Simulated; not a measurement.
# Magnetic state of CuO (Tenorite) from several starts, part 2 of 3

A self-consistent run ends on one state, which hangs on the start. Several orders of CuO (Tenorite) are therefore started and their energies compared.

Plane-wave spin-polarised DFT; first run at PBE with U = 6 eV on Cu d; each input names its own settings.

So far, largest site moment (μB): step 2 (run 1 (ferro ++)) 0.628; step 3 (run 2 (antiferro +−)) 0.555.

### 4. Order 3, typed as antiferro q=(0,1/2,1/2) +−+−

Level of this step: PBE with U = 6 eV on Cu d; plane-wave spin-polarised DFT, collinear, PAW, self-consistent single point; PAW set soft_1.

Wavevectors q are in fractions of the reciprocal vectors of the first cell as typed.

To compare like with like, the orbital state of the lowest run so far is carried over.

The cell is doubled to 8 atoms to hold this order.

Contents of input.yaml:

```yaml
crystal:
  lattice:
    - [2.34185, -1.7113, 0.0]
    - [4.6837, 3.4226, 0.0]
    - [1.4918225732, 1.7113, 5.0578693947]
  atoms:
    - { symbol: Cu, position: [0.0, 0.25, 0.0], spin: 1.0 }
    - { symbol: Cu, position: [0.0, 0.75, 0.0], spin: -1.0 }
    - { symbol: Cu, position: [0.5, 0.75, 0.5], spin: 1.0 }
    - { symbol: Cu, position: [0.5, 0.25, 0.5], spin: -1.0 }
    - { symbol: O, position: [0.5816, 0.0842, 0.25] }
    - { symbol: O, position: [0.5816, 0.5842, 0.25] }
    - { symbol: O, position: [0.4184, 0.9158, 0.75] }
    - { symbol: O, position: [0.4184, 0.4158, 0.75] }
magnetization:
  spin_polarized: true
kpoints:
  mp_grid: { grid: [8, 4, 8] }
hamiltonian:
  xc: pbe
  hubbard:
    occupation_matrices:
      a0_more:
        matrix:
          - [0.9957, -0.0006, -0.0015, -0.0009, 0.0033]
          - [-0.0006, 0.9901, 0.0051, -0.0026, 0.0025]
          - [-0.0015, 0.0051, 0.9908, 0.0009, 0.0036]
          - [-0.0009, -0.0026, 0.0009, 0.9949, 0.0024]
          - [0.0033, 0.0025, 0.0036, 0.0024, 0.9875]
      a0_less:
        matrix:
          - [0.9966, 0.0016, -0.0032, -0.0001, 0.0041]
          - [0.0016, 0.6793, 0.231, -0.1023, -0.034]
          - [-0.0032, 0.231, 0.8276, 0.0732, 0.0303]
          - [-0.0001, -0.1023, 0.0732, 0.9649, -0.0091]
          - [0.0041, -0.034, 0.0303, -0.0091, 0.9833]
      a1_more:
        matrix:
          - [0.9957, -0.0006, 0.0015, -0.0009, -0.0033]
          - [-0.0006, 0.9901, -0.0051, -0.0026, -0.0025]
          - [0.0015, -0.0051, 0.9908, -0.0009, 0.0036]
          - [-0.0009, -0.0026, -0.0009, 0.9949, -0.0024]
          - [-0.0033, -0.0025, 0.0036, -0.0024, 0.9875]
      a1_less:
        matrix:
          - [0.9966, 0.0016, 0.0032, -0.0001, -0.0041]
          - [0.0016, 0.6793, -0.231, -0.1023, 0.034]
          - [0.0032, -0.231, 0.8276, -0.0732, 0.0303]
          - [-0.0001, -0.1023, -0.0732, 0.9649, 0.0091]
          - [-0.0041, 0.034, 0.0303, 0.0091, 0.9833]
    sites:
      - { site: 0, l: d, u_eff: 6.0, starting_ns: [{ spin: up, occupation_matrix: a0_more }, { spin: down, occupation_matrix: a0_less }] }
      - { site: 1, l: d, u_eff: 6.0, starting_ns: [{ spin: up, occupation_matrix: a0_less }, { spin: down, occupation_matrix: a0_more }] }
      - { site: 2, l: d, u_eff: 6.0, starting_ns: [{ spin: up, occupation_matrix: a1_more }, { spin: down, occupation_matrix: a1_less }] }
      - { site: 3, l: d, u_eff: 6.0, starting_ns: [{ spin: up, occupation_matrix: a1_less }, { spin: down, occupation_matrix: a1_more }] }
    projectors: ortho-atomic
  pseudopotentials: { kind: paw, paw: { folder: soft_1 } }
scf:
  occupations: { method: fermi_dirac, width: 0.05 }
  lower_state_search: "off"
checkpoint:
  write: ground.run
  compress: false
  write_wavefunctions: false
  write_every: 100000
```

Run with:

```sh
$ dft run input.yaml --threads 4 --pin off --max-ram 8192MiB --backend cpu --events-out ev --progress --plain --runs-dir out
```

Numbers of over 12 decimals in the logs are rounded to 6 here.

Log:

```text
[...]
Crystal: 8 atoms, lattice volume = 81.080 Å³
Basis set: ecut = 420 eV, 1587 PW (Γ)
Bands: 63, of which v1, the nominal top of the filled ones, is band 50 counted from 1 (49 counted from 0)
Symmetry: 2 space group operations
[...]
k-points: 132 of 256
[...]
Starting moments: Σ|m| = 4 μB on 4 of 8 sites
[...]
Free energy (F): -28760.287463 eV
[...]
Internal energy: -28760.285290 eV  (E = F + TS)
E sigma→0 (E₀):  -28760.286377 eV
Entropy (-TS):   -0.002174 eV (-0.272 meV/atom)
Fermi energy:    11.566058 eV
[...]
--- Specified on-site occupations, and those of the state reported ---
  electrons in the specified blocks: 37.6428 specified, 37.5814 found
[...]
Occupation matrices written to <dir>
[key lines of the parts left out:]
SCF converged after 23 iterations
Magnetization: 0.0000 μB (50.0000 up, 50.0000 down)
```

Elapsed: 17 s, on 4 threads of Intel Xeon at 2.60GHz (Ice Lake), shared host; peak memory 1.2 GiB; 64 s of CPU time.

Site moment by atom:

```
atom  site moment (μB)
 Cu1             0.602
 Cu2            -0.602
 Cu3             0.602
 Cu4            -0.602
  O5             0.151
  O6            -0.151
  O7            -0.151
  O8             0.151
```

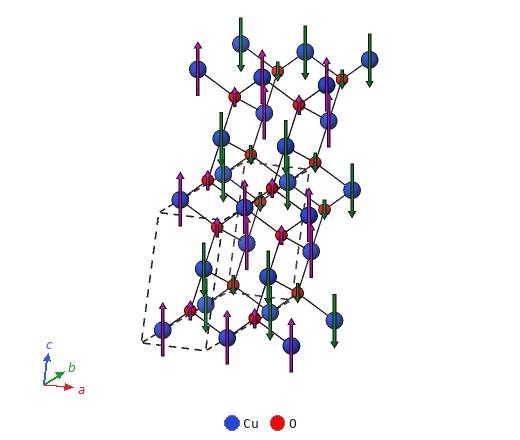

Site moment as arrows, the longest 0.602 μB. Up and down stand for the sign. Arrows give size and sign along the axis of quantisation, drawn up and down the page. Each arrow also spans its atom, so small moments look longer than they are. The two directions have two colours. 2×1×2 cells are drawn. Some periodic images of atoms are drawn too.

The run ends antiferromagnetic, with moments up to 0.602 μB, 6.70 meV an atom below the first run in free energy.

### 5. Start 4: antiferro q=(1/2,1/2,0) +−+−

A self-consistent run from these starting moments shows which magnetic state they lead to.

To compare like with like, the orbital state of the lowest run so far is carried over.

The cell is doubled to 8 atoms to hold this order.

This run holds the same structure in another cell (a 2.900 → 5.801 Å, b 5.801 → 4.684 Å, c 5.544 → 5.129 Å, α 66.5 → 99.5°, β 88.0 → 97.7°, γ 72.3 → 36.2°).

input.yaml, as its differences from that of step 4:

```diff
@@ -2,14 +2,14 @@
   lattice:
-    - [2.34185, -1.7113, 0.0]
-    - [4.6837, 3.4226, 0.0]
-    - [1.4918225732, 1.7113, 5.0578693947]
+    - [4.6837, -3.4226, 0.0]
+    - [4.6837, 0.0, 0.0]
+    - [-0.8500274268, 0.0, 5.0578693947]
   atoms:
-    - { symbol: Cu, position: [0.0, 0.25, 0.0], spin: 1.0 }
-    - { symbol: Cu, position: [0.0, 0.75, 0.0], spin: -1.0 }
-    - { symbol: Cu, position: [0.5, 0.75, 0.5], spin: 1.0 }
-    - { symbol: Cu, position: [0.5, 0.25, 0.5], spin: -1.0 }
-    - { symbol: O, position: [0.5816, 0.0842, 0.25] }
-    - { symbol: O, position: [0.5816, 0.5842, 0.25] }
-    - { symbol: O, position: [0.4184, 0.9158, 0.75] }
-    - { symbol: O, position: [0.4184, 0.4158, 0.75] }
+    - { symbol: Cu, position: [0.75, 0.5, 0.0], spin: 1.0 }
+    - { symbol: Cu, position: [0.25, 0.5, 0.0], spin: -1.0 }
+    - { symbol: Cu, position: [0.25, 0.0, 0.5], spin: 1.0 }
+    - { symbol: Cu, position: [0.75, 0.0, 0.5], spin: -1.0 }
+    - { symbol: O, position: [0.0816, 0.4184, 0.25] }
+    - { symbol: O, position: [0.5816, 0.4184, 0.25] }
+    - { symbol: O, position: [0.9184, 0.5816, 0.75] }
+    - { symbol: O, position: [0.4184, 0.5816, 0.75] }
 magnetization:
@@ -17,3 +17,3 @@
 kpoints:
-  mp_grid: { grid: [8, 4, 8] }
+  mp_grid: { grid: [4, 8, 8] }
 hamiltonian:
```

Log:

```text
[...]
Crystal: 8 atoms, lattice volume = 81.080 Å³
Basis set: ecut = 420 eV, 1593 PW (Γ)
Bands: 63, of which v1, the nominal top of the filled ones, is band 50 counted from 1 (49 counted from 0)
Symmetry: 4 space group operations
[...]
k-points: 86 of 256
[...]
Starting moments: Σ|m| = 4 μB on 4 of 8 sites
[...]
Free energy (F): -28760.550524 eV
[...]
Internal energy: -28760.550469 eV  (E = F + TS)
E sigma→0 (E₀):  -28760.550496 eV
Entropy (-TS):   -0.000055 eV (-0.007 meV/atom)
Fermi energy:    11.649405 eV
[...]
--- Specified on-site occupations, and those of the state reported ---
  electrons in the specified blocks: 37.6428 specified, 37.6599 found
[...]
Occupation matrices written to <dir>
[key lines of the parts left out:]
SCF converged after 17 iterations
Magnetization: 0.0000 μB (50.0000 up, 50.0000 down)
```

The job ended after 9 s (4 threads; peak memory 0.93 GiB; 35 s of CPU time).

The run ends antiferromagnetic, with moments up to 0.561 μB, 39.6 meV an atom below the first run in free energy.

### 6. Run 5 (antiferro q=(1/2,1/2,0) +−−+)

The density is converged from the given moments; the state reached depends on that start.

To compare like with like, the orbital state of the lowest run so far is carried over.

The cell is doubled to 8 atoms to hold this order.

Contents of input.yaml:

```yaml
crystal:
  lattice:
    - [4.6837, -3.4226, 0.0]
    - [4.6837, 0.0, 0.0]
    - [-0.8500274268, 0.0, 5.0578693947]
  atoms:
    - { symbol: Cu, position: [0.75, 0.5, 0.0], spin: 1.0 }
    - { symbol: Cu, position: [0.25, 0.5, 0.0], spin: -1.0 }
    - { symbol: Cu, position: [0.25, 0.0, 0.5], spin: -1.0 }
    - { symbol: Cu, position: [0.75, 0.0, 0.5], spin: 1.0 }
    - { symbol: O, position: [0.0816, 0.4184, 0.25] }
    - { symbol: O, position: [0.5816, 0.4184, 0.25] }
    - { symbol: O, position: [0.9184, 0.5816, 0.75] }
    - { symbol: O, position: [0.4184, 0.5816, 0.75] }
magnetization:
  spin_polarized: true
kpoints:
  mp_grid: { grid: [4, 8, 8] }
hamiltonian:
  xc: pbe
  hubbard:
    occupation_matrices:
      a0_more:
        matrix:
          - [0.9963, -0.0007, -0.0013, -0.0016, 0.0033]
          - [-0.0007, 0.9905, 0.0056, -0.0024, 0.0028]
          - [-0.0013, 0.0056, 0.9903, 0.0009, 0.0036]
          - [-0.0016, -0.0024, 0.0009, 0.9957, 0.0025]
          - [0.0033, 0.0028, 0.0036, 0.0025, 0.9878]
      a0_less:
        matrix:
          - [0.996, 0.0031, -0.0043, 0.0012, 0.0044]
          - [0.0031, 0.6842, 0.2291, -0.1037, -0.0323]
          - [-0.0043, 0.2291, 0.8277, 0.0748, 0.0291]
          - [0.0012, -0.1037, 0.0748, 0.9624, -0.0091]
          - [0.0044, -0.0323, 0.0291, -0.0091, 0.9832]
      a1_more:
        matrix:
          - [0.9963, -0.0007, 0.0013, -0.0016, -0.0033]
          - [-0.0007, 0.9905, -0.0056, -0.0024, -0.0028]
          - [0.0013, -0.0056, 0.9903, -0.0009, 0.0036]
          - [-0.0016, -0.0024, -0.0009, 0.9957, -0.0025]
          - [-0.0033, -0.0028, 0.0036, -0.0025, 0.9878]
      a1_less:
        matrix:
          - [0.996, 0.0031, 0.0043, 0.0012, -0.0044]
          - [0.0031, 0.6842, -0.2291, -0.1037, 0.0323]
          - [0.0043, -0.2291, 0.8277, -0.0748, 0.0291]
          - [0.0012, -0.1037, -0.0748, 0.9624, 0.0091]
          - [-0.0044, 0.0323, 0.0291, 0.0091, 0.9832]
    sites:
      - { site: 0, l: d, u_eff: 6.0, starting_ns: [{ spin: up, occupation_matrix: a0_more }, { spin: down, occupation_matrix: a0_less }] }
      - { site: 1, l: d, u_eff: 6.0, starting_ns: [{ spin: up, occupation_matrix: a0_less }, { spin: down, occupation_matrix: a0_more }] }
      - { site: 2, l: d, u_eff: 6.0, starting_ns: [{ spin: up, occupation_matrix: a1_less }, { spin: down, occupation_matrix: a1_more }] }
      - { site: 3, l: d, u_eff: 6.0, starting_ns: [{ spin: up, occupation_matrix: a1_more }, { spin: down, occupation_matrix: a1_less }] }
    projectors: ortho-atomic
  pseudopotentials: { kind: paw, paw: { folder: soft_1 } }
scf:
  occupations: { method: fermi_dirac, width: 0.05 }
  lower_state_search: "off"
checkpoint:
  write: ground.run
  compress: false
  write_wavefunctions: false
  write_every: 100000
```

Log:

```text
[...]
Crystal: 8 atoms, lattice volume = 81.080 Å³
Basis set: ecut = 420 eV, 1593 PW (Γ)
Bands: 63, of which v1, the nominal top of the filled ones, is band 50 counted from 1 (49 counted from 0)
Symmetry: 4 space group operations
[...]
k-points: 86 of 256
[...]
Starting moments: Σ|m| = 4 μB on 4 of 8 sites
[...]
Free energy (F): -28760.270113 eV
[...]
Internal energy: -28760.264790 eV  (E = F + TS)
E sigma→0 (E₀):  -28760.267452 eV
Entropy (-TS):   -0.005323 eV (-0.665 meV/atom)
Fermi energy:    11.682785 eV
[...]
--- Specified on-site occupations, and those of the state reported ---
  electrons in the specified blocks: 37.6564 specified, 37.5880 found
[...]
Occupation matrices written to <dir>
[key lines of the parts left out:]
SCF converged after 23 iterations
Magnetization: 0.0000 μB (50.0000 up, 50.0000 down)
```

It took 11 s on 4 threads; peak memory 0.95 GiB; 44 s of CPU time.

The run ends antiferromagnetic, with moments up to 0.603 μB, 4.53 meV an atom below the first run in free energy.

### 7. Run 6 (antiferro q=(0,1/2,1/2) +−−+)

To compare like with like, the orbital state of the lowest run so far is carried over.

The cell is doubled to 8 atoms to hold this order.

input.yaml, as its differences from that of step 6:

```diff
@@ -2,14 +2,14 @@
   lattice:
-    - [4.6837, -3.4226, 0.0]
-    - [4.6837, 0.0, 0.0]
-    - [-0.8500274268, 0.0, 5.0578693947]
+    - [2.34185, -1.7113, 0.0]
+    - [4.6837, 3.4226, 0.0]
+    - [1.4918225732, 1.7113, 5.0578693947]
   atoms:
-    - { symbol: Cu, position: [0.75, 0.5, 0.0], spin: 1.0 }
-    - { symbol: Cu, position: [0.25, 0.5, 0.0], spin: -1.0 }
-    - { symbol: Cu, position: [0.25, 0.0, 0.5], spin: -1.0 }
-    - { symbol: Cu, position: [0.75, 0.0, 0.5], spin: 1.0 }
-    - { symbol: O, position: [0.0816, 0.4184, 0.25] }
-    - { symbol: O, position: [0.5816, 0.4184, 0.25] }
-    - { symbol: O, position: [0.9184, 0.5816, 0.75] }
-    - { symbol: O, position: [0.4184, 0.5816, 0.75] }
+    - { symbol: Cu, position: [0.0, 0.25, 0.0], spin: 1.0 }
+    - { symbol: Cu, position: [0.0, 0.75, 0.0], spin: -1.0 }
+    - { symbol: Cu, position: [0.5, 0.75, 0.5], spin: -1.0 }
+    - { symbol: Cu, position: [0.5, 0.25, 0.5], spin: 1.0 }
+    - { symbol: O, position: [0.5816, 0.0842, 0.25] }
+    - { symbol: O, position: [0.5816, 0.5842, 0.25] }
+    - { symbol: O, position: [0.4184, 0.9158, 0.75] }
+    - { symbol: O, position: [0.4184, 0.4158, 0.75] }
 magnetization:
@@ -17,3 +17,3 @@
 kpoints:
-  mp_grid: { grid: [4, 8, 8] }
+  mp_grid: { grid: [8, 4, 8] }
 hamiltonian:
```

Log:

```text
[...]
Crystal: 8 atoms, lattice volume = 81.080 Å³
Basis set: ecut = 420 eV, 1587 PW (Γ)
Bands: 63, of which v1, the nominal top of the filled ones, is band 50 counted from 1 (49 counted from 0)
Symmetry: 2 space group operations
[...]
k-points: 132 of 256
[...]
Starting moments: Σ|m| = 4 μB on 4 of 8 sites
[...]
Free energy (F): -28760.571935 eV
[...]
Internal energy: -28760.571907 eV  (E = F + TS)
E sigma→0 (E₀):  -28760.571921 eV
Entropy (-TS):   -0.000028 eV (-0.004 meV/atom)
Fermi energy:    11.622694 eV
[...]
--- Specified on-site occupations, and those of the state reported ---
  electrons in the specified blocks: 37.6564 specified, 37.6706 found
[...]
Occupation matrices written to <dir>
[key lines of the parts left out:]
SCF converged after 18 iterations
Magnetization: 0.0000 μB (50.0000 up, 50.0000 down)
```

Elapsed: 13 s, on 4 threads; peak memory 1.2 GiB.

The run ends antiferromagnetic, with moments up to 0.561 μB, 42.3 meV an atom below the first run in free energy.

### 8. Order 7, typed as antiferro q=(1/2,1/2,0) +−+−

The same order again, its shells started from the orbital state of the lowest run.

Contents of input.yaml:

```yaml
crystal:
  lattice:
    - [4.6837, -3.4226, 0.0]
    - [4.6837, 0.0, 0.0]
    - [-0.8500274268, 0.0, 5.0578693947]
  atoms:
    - { symbol: Cu, position: [0.75, 0.5, 0.0], spin: 1.0 }
    - { symbol: Cu, position: [0.25, 0.5, 0.0], spin: -1.0 }
    - { symbol: Cu, position: [0.25, 0.0, 0.5], spin: 1.0 }
    - { symbol: Cu, position: [0.75, 0.0, 0.5], spin: -1.0 }
    - { symbol: O, position: [0.0816, 0.4184, 0.25] }
    - { symbol: O, position: [0.5816, 0.4184, 0.25] }
    - { symbol: O, position: [0.9184, 0.5816, 0.75] }
    - { symbol: O, position: [0.4184, 0.5816, 0.75] }
magnetization:
  spin_polarized: true
kpoints:
  mp_grid: { grid: [4, 8, 8] }
hamiltonian:
  xc: pbe
  hubbard:
    occupation_matrices:
      a0_more:
        matrix:
          - [0.9964, -0.001, -0.0016, -0.0008, 0.0033]
          - [-0.001, 0.9906, 0.0049, -0.0021, 0.0025]
          - [-0.0016, 0.0049, 0.9908, 0.0004, 0.0035]
          - [-0.0008, -0.0021, 0.0004, 0.9966, 0.0027]
          - [0.0033, 0.0025, 0.0035, 0.0027, 0.9878]
      a0_less:
        matrix:
          - [0.9958, 0.0028, -0.0034, -0.0001, 0.0045]
          - [0.0028, 0.6788, 0.2272, -0.0975, -0.0327]
          - [-0.0034, 0.2272, 0.8329, 0.0688, 0.029]
          - [-0.0001, -0.0975, 0.0688, 0.9663, -0.0086]
          - [0.0045, -0.0327, 0.029, -0.0086, 0.983]
      a1_more:
        matrix:
          - [0.9965, -0.0004, 0.0016, -0.0006, -0.0035]
          - [-0.0004, 0.9891, -0.0057, -0.0034, -0.0024]
          - [0.0016, -0.0057, 0.9906, -0.0006, 0.0035]
          - [-0.0006, -0.0034, -0.0006, 0.9958, -0.0024]
          - [-0.0035, -0.0024, 0.0035, -0.0024, 0.9877]
      a1_less:
        matrix:
          - [0.9959, 0.0066, 0.0067, 0.0011, -0.0044]
          - [0.0066, 0.6814, -0.2284, -0.1006, 0.0333]
          - [0.0067, -0.2284, 0.8297, -0.0726, 0.0297]
          - [0.0011, -0.1006, -0.0726, 0.9643, 0.0088]
          - [-0.0044, 0.0333, 0.0297, 0.0088, 0.9832]
    sites:
      - { site: 0, l: d, u_eff: 6.0, starting_ns: [{ spin: up, occupation_matrix: a0_more }, { spin: down, occupation_matrix: a0_less }] }
      - { site: 1, l: d, u_eff: 6.0, starting_ns: [{ spin: up, occupation_matrix: a0_less }, { spin: down, occupation_matrix: a0_more }] }
      - { site: 2, l: d, u_eff: 6.0, starting_ns: [{ spin: up, occupation_matrix: a1_more }, { spin: down, occupation_matrix: a1_less }] }
      - { site: 3, l: d, u_eff: 6.0, starting_ns: [{ spin: up, occupation_matrix: a1_less }, { spin: down, occupation_matrix: a1_more }] }
    projectors: ortho-atomic
  pseudopotentials: { kind: paw, paw: { folder: soft_1 } }
scf:
  occupations: { method: fermi_dirac, width: 0.05 }
  lower_state_search: "off"
checkpoint:
  write: ground.run
  compress: false
  write_wavefunctions: false
  write_every: 100000
```

Log:

```text
[...]
Free energy (F): -28760.550524 eV
[...]
Internal energy: -28760.550469 eV  (E = F + TS)
E sigma→0 (E₀):  -28760.550496 eV
Entropy (-TS):   -0.000055 eV (-0.007 meV/atom)
Fermi energy:    11.649386 eV
[...]
--- Specified on-site occupations, and those of the state reported ---
  electrons in the specified blocks: 37.6664 specified, 37.6599 found
[...]
Occupation matrices written to <dir>
[key lines of the parts left out:]
SCF converged after 19 iterations
Magnetization: 0.0000 μB (50.0000 up, 50.0000 down)
```

It took 14 s on 4 threads; peak memory 1.2 GiB.

The run ends antiferromagnetic, with moments up to 0.561 μB, 39.6 meV an atom below the first run in free energy.

It ends on the same state as the earlier run of this order.

### 9. Start 8: antiferro +−

An open shell under U can end in several orbital states, so this order is run again from the occupation matrices of the lowest run so far.

input.yaml, as its differences from that of step 8:

```diff
@@ -2,13 +2,9 @@
   lattice:
-    - [4.6837, -3.4226, 0.0]
-    - [4.6837, 0.0, 0.0]
+    - [2.34185, -1.7113, 0.0]
+    - [2.34185, 1.7113, 0.0]
     - [-0.8500274268, 0.0, 5.0578693947]
   atoms:
-    - { symbol: Cu, position: [0.75, 0.5, 0.0], spin: 1.0 }
-    - { symbol: Cu, position: [0.25, 0.5, 0.0], spin: -1.0 }
-    - { symbol: Cu, position: [0.25, 0.0, 0.5], spin: 1.0 }
-    - { symbol: Cu, position: [0.75, 0.0, 0.5], spin: -1.0 }
-    - { symbol: O, position: [0.0816, 0.4184, 0.25] }
+    - { symbol: Cu, position: [0.0, 0.5, 0.0], spin: 1.0 }
+    - { symbol: Cu, position: [0.5, 0.0, 0.5], spin: -1.0 }
     - { symbol: O, position: [0.5816, 0.4184, 0.25] }
-    - { symbol: O, position: [0.9184, 0.5816, 0.75] }
     - { symbol: O, position: [0.4184, 0.5816, 0.75] }
@@ -17,3 +13,3 @@
 kpoints:
-  mp_grid: { grid: [4, 8, 8] }
+  mp_grid: { grid: [8, 8, 8] }
 hamiltonian:
@@ -52,5 +48,3 @@
       - { site: 0, l: d, u_eff: 6.0, starting_ns: [{ spin: up, occupation_matrix: a0_more }, { spin: down, occupation_matrix: a0_less }] }
-      - { site: 1, l: d, u_eff: 6.0, starting_ns: [{ spin: up, occupation_matrix: a0_less }, { spin: down, occupation_matrix: a0_more }] }
-      - { site: 2, l: d, u_eff: 6.0, starting_ns: [{ spin: up, occupation_matrix: a1_more }, { spin: down, occupation_matrix: a1_less }] }
-      - { site: 3, l: d, u_eff: 6.0, starting_ns: [{ spin: up, occupation_matrix: a1_less }, { spin: down, occupation_matrix: a1_more }] }
+      - { site: 1, l: d, u_eff: 6.0, starting_ns: [{ spin: up, occupation_matrix: a1_less }, { spin: down, occupation_matrix: a1_more }] }
     projectors: ortho-atomic
```

Log:

```text
[...]
Crystal: 4 atoms, lattice volume = 40.540 Å³
Basis set: ecut = 420 eV, 787 PW (Γ)
Bands: 32, of which v1, the nominal top of the filled ones, is band 25 counted from 1 (24 counted from 0)
Symmetry: 2 space group operations
[...]
k-points: 260 of 512
[...]
Starting moments: Σ|m| = 2 μB on 2 of 4 sites
[...]
Free energy (F): -14380.257639 eV
[...]
Internal energy: -14380.257539 eV  (E = F + TS)
E sigma→0 (E₀):  -14380.257589 eV
Entropy (-TS):   -0.000100 eV (-0.025 meV/atom)
Fermi energy:    11.596436 eV
[...]
--- Specified on-site occupations, and those of the state reported ---
  electrons in the specified blocks: 18.8332 specified, 18.8242 found
[...]
Occupation matrices written to <dir>
[key lines of the parts left out:]
SCF converged after 21 iterations
Magnetization: -0.0000 μB (25.0000 up, 25.0000 down)
```

Elapsed: 13 s, on 4 threads; peak memory 0.82 GiB; 50 s of CPU time.

The run ends antiferromagnetic, with moments up to 0.555 μB, 35.2 meV an atom below the first run in free energy.

It ends on the same state as the earlier run of this order.

[end of part 2 of 3]

[Logs and program files are shortened in this print: banners, set-up blocks, solver, clock and traceback lines can be left out without a mark of their own.]

[Logs are printed without paths, hosts, clocks, repeated set-up lines and the standing remarks that a program may print on its own settings, such as how far it seeks lower states.]

[Hosts, paths, dates, database ids (printed as entryN), source tags and the programs' standing remarks are cut or masked in the printed files.]

[Where a cell is said to come from a database of computed structures, the database is the Materials Project.]
